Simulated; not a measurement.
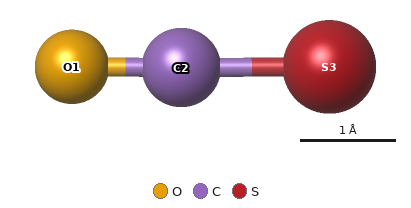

Fig. 1: The starting structure (ball-and-stick view, seen on its broad side; atoms are numbered from 1 in the order of the input).

**Geometry relaxation of COS**

The run: geometry relaxation of COS. Method and program: RKS PBE0-D4/def2-TZVP.

Figures and captions count atoms from 1; the log counts them from 0 in places.

### The input
```yaml
crystal:
  periodic: [false, false, false]
  atoms:
    - {symbol: O, position_ang: [0.661461, -1.226464, 1.918311]}
    - {symbol: C, position_ang: [0.105205, -0.220551, 1.857864]}
    - {symbol: S, position_ang: [-0.647006, 1.143393, 1.792110]}
basis:
  gaussian: {orbitals: def2-TZVP}
hamiltonian: {xc: pbe0, dispersion: d4}
relax: {f_tol: 0.005, max_steps: 200}
```

Machine: 4 threads of Arm Neoverse N1, 15 GiB of memory available, shared host.

Command:
```bash
dft run in.yaml --threads 4 --pin off --events-out ev --progress --plain --max-ram 9574MiB
```

### What the program printed
```
Functional definition: PBE0
  name "PBE0"
  cite "Adamo & Barone, J. Chem. Phys. 110, 6158 (1999) doi:10.1063/1.478522"
  cite "Perdew, Burke & Ernzerhof, Phys. Rev. Lett. 77, 3865 (1996) doi:10.1103/PhysRevLett.77.3865"
  parent pbe
  parameter a = 0.25
  parameter kappa = 0.804
  parameter beta = 0.06672455060314922
  exchange = (1 - a)*pbe_x(kappa = kappa, mu = beta*pi^2/3) + a*exact_x
  correlation = pbe_c(beta = beta)
602 factors; their error is unknown
mean field evaluation 1: about -13910.7470 eV, gradient 4.3e1 eV
mean field evaluation 2: about -13896.3529 eV, gradient 9.2e1 eV
mean field evaluation 4: about -13914.0544 eV, gradient 6.7e0 eV
mean field evaluation 8: about -13914.1999 eV, gradient 1.9e-1 eV
mean field evaluation 16: about -13914.2000 eV, gradient 4.0e-5 eV
mean field -13914.19997095 eV, -511.3374175490 hartree, gradient 4.0e-5 eV, S^2 0.000000; 0 other end points of the search recorded, 0 dependent functions left out
the calculation of the forces begins
reference -13914.19998860 eV, -511.3374181975 hartree; 15, 15 occupied and 84, 84 virtual orbitals, 602 factors
relax step   1: F+E_penalty+E_count = -13914.23896824 eV  Δ(F+E_penalty+E_count) = +0.000e0 eV  max|allowed force component| = 1.712e-1 eV/Å  Δτ_max = 0.0000 Å  (27 SCF iters, accepted)
these checks for a lower state are left out or cut short: starts, cluster_reference, orbital_swaps, neighbouring_geometries, increment
602 factors; their error is unknown
mean field -13914.20015437 eV, -511.3374242894 hartree, gradient 1.8e-5 eV, S^2 0.000000; 0 other end points of the search recorded, 0 dependent functions left out
the calculation of the forces begins
reference -13914.20017202 eV, -511.3374249381 hartree; 15, 15 occupied and 84, 84 virtual orbitals, 602 factors
relax step   2: F+E_penalty+E_count = -13914.23915040 eV  Δ(F+E_penalty+E_count) = -1.822e-4 eV  max|allowed force component| = 5.266e-2 eV/Å  Δτ_max = 0.0010 Å  (32 SCF iters, accepted)
these checks for a lower state are left out or cut short: starts, cluster_reference, orbital_swaps, neighbouring_geometries, increment
602 factors; their error is unknown
mean field evaluation 32: about -13914.2003 eV, gradient 1.8e-5 eV
mean field -13914.20027164 eV, -511.3374285993 hartree, gradient 1.8e-5 eV, S^2 0.000000; 0 other end points of the search recorded, 0 dependent functions left out
the calculation of the forces begins
reference -13914.20028930 eV, -511.3374292480 hartree; 15, 15 occupied and 84, 84 virtual orbitals, 602 factors
relax step   3: F+E_penalty+E_count = -13914.23926977 eV  Δ(F+E_penalty+E_count) = -1.194e-4 eV  max|allowed force component| = 3.293e-2 eV/Å  Δτ_max = 0.0017 Å  (32 SCF iters, accepted)
these checks for a lower state are left out or cut short: starts, cluster_reference, orbital_swaps, neighbouring_geometries, increment
602 factors; their error is unknown
mean field -13914.20032723 eV, -511.3374306420 hartree, gradient 1.8e-5 eV, S^2 0.000000; 0 other end points of the search recorded, 0 dependent functions left out
the calculation of the forces begins
reference -13914.20034488 eV, -511.3374312907 hartree; 15, 15 occupied and 84, 84 virtual orbitals, 602 factors
relax step   4: F+E_penalty+E_count = -13914.23932541 eV  Δ(F+E_penalty+E_count) = -5.564e-5 eV  max|allowed force component| = 3.914e-3 eV/Å  Δτ_max = 0.0021 Å  (32 SCF iters, accepted)
```

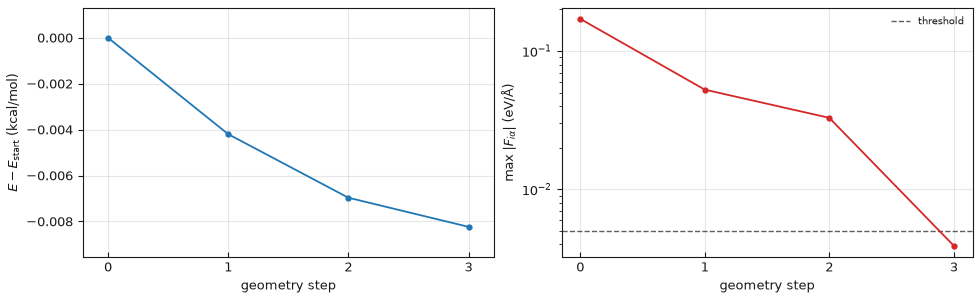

Fig. 2: Progress of the relaxation, step by step (the first geometry is step 0 here and step 1 in the log). C2 moves most after the best rigid fit: 0.005 Å. By element the largest moves are C 0.005 Å, O 0.003 Å, S 0.002 Å. The energy falls by 0.01 kcal/mol in 3 geometry steps. Largest force component: 0.17 eV/Å at the start, 0.0039 eV/Å at the end. (Atoms are counted from 1 in the order of the input.)

```
602 factors; their error is unknown
mean field -13914.20032723 eV, -511.3374306420 hartree, gradient 1.8e-5 eV, S^2 0.000000; 1 other end points of the search recorded, 0 dependent functions left out
the calculation of the forces begins
reference -13914.20034488 eV, -511.3374312907 hartree; 15, 15 occupied and 84, 84 virtual orbitals, 602 factors
Total energy: -13914.23934306 eV, -511.3388644473 hartree
Atom 0 at     0.661430    -1.226997     1.915748 Å, force     0.002117    -0.003914    -0.000141 eV/Å
Atom 1 at     0.105097    -0.219332     1.862311 Å, force    -0.001019     0.001984     0.000501 eV/Å
Atom 2 at    -0.646868     1.142707     1.790226 Å, force    -0.001098     0.001930    -0.000360 eV/Å
Dipole moment:    -0.070594     0.127864    -0.006782 e Å
```

### Trajectory as extended XYZ (Å, eV, eV/Å), 4 frames, from step=1 to step=4
```
3
Properties=species:S:1:pos:R:3:forces:R:3 step=1 energy=-13914.23897
O     0.6615   -1.2265    1.9183    0.0580  -0.1136  -0.0318
C     0.1052   -0.2206    1.8579   -0.0861   0.1712   0.0576
S    -0.6470    1.1434    1.7921    0.0282  -0.0576  -0.0257
3
Properties=species:S:1:pos:R:3:forces:R:3 step=2 energy=-13914.23915
O     0.6617   -1.2269    1.9179    0.0048  -0.0159  -0.0309
C     0.1050   -0.2200    1.8586   -0.0217   0.0520   0.0527
S    -0.6470    1.1433    1.7918    0.0170  -0.0361  -0.0218
3
Properties=species:S:1:pos:R:3:forces:R:3 step=3 energy=-13914.23927
O     0.6616   -1.2270    1.9169   -0.0144   0.0220  -0.0191
C     0.1048   -0.2194    1.8602    0.0221  -0.0329   0.0329
S    -0.6468    1.1427    1.7911   -0.0077   0.0110  -0.0138
3
Properties=species:S:1:pos:R:3:forces:R:3 step=4 energy=-13914.23933
O     0.6614   -1.2270    1.9157    0.0021  -0.0039  -0.0001
C     0.1051   -0.2193    1.8623   -0.0010   0.0020   0.0005
S    -0.6469    1.1427    1.7902   -0.0011   0.0019  -0.0004
```

### Key numbers

| quantity | value |
| --- | --- |
| outcome | converged |
| total energy | −13914.2393 eV |
| mean-field energy | −13914.2003 eV |
| dispersion energy | −0.0390 eV |
| SCF solution under orbital rotations | stable |
| largest force (length of the vector) at the end | 0.004 eV/Å |
| dipole moment | 0.70 D |
| wall time | 4 s (CPU time 14 s) |
| peak memory | 0.45 GiB |
